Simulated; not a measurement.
# Infrared spectrum of Mg₂Ge from first principles

Mg₂Ge in the cubic space group Fm3̄m, a = 6.422 Å. Zone-centre modes computed with PBE from force constants that density-functional perturbation theory gave on 4 × 4 × 4 wavevectors (a plane-wave cutoff of 420 eV and 12 × 12 × 12 k-points), at the computed lattice constants. Each line is drawn with a width of 6 cm⁻¹, chosen for the plot; the lines are those of transverse modes, and the longitudinal ones of polar modes lie higher.

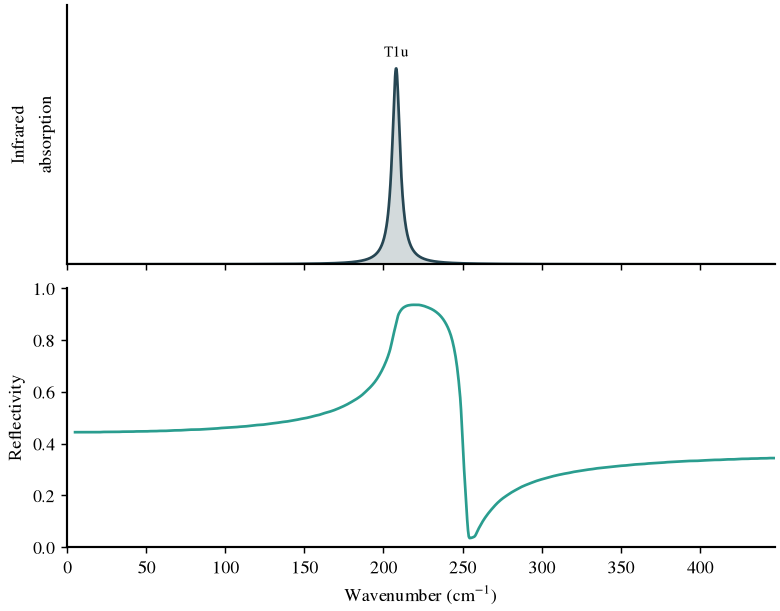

The primitive cell has three atoms, so there are 6 optical modes at the zone centre; they fall on two frequencies. Only the T1u mode at 208.0 cm⁻¹ shows in the infrared spectrum. More than 80 % of the light is reflected from about 205 to 245 cm⁻¹: the reststrahlen band. The reflectivity treats each mode as an oscillator whose damping is assumed to be 2 % of its frequency.

| frequency (cm⁻¹) | modes | symmetry | infrared (strongest = 100) |
| --- | --- | --- | --- |
| 208.0 | 3 | T1u | 100 |
| 248.3 | 3 | T2g | 0 |

Run time: 16 min on 4 threads of Arm Neoverse N1, shared host (DFPT phonons, PBE, Mg2Ge, 3 atoms, k-mesh 12×12×12, cutoff 420 eV, q-mesh 4×4×4).
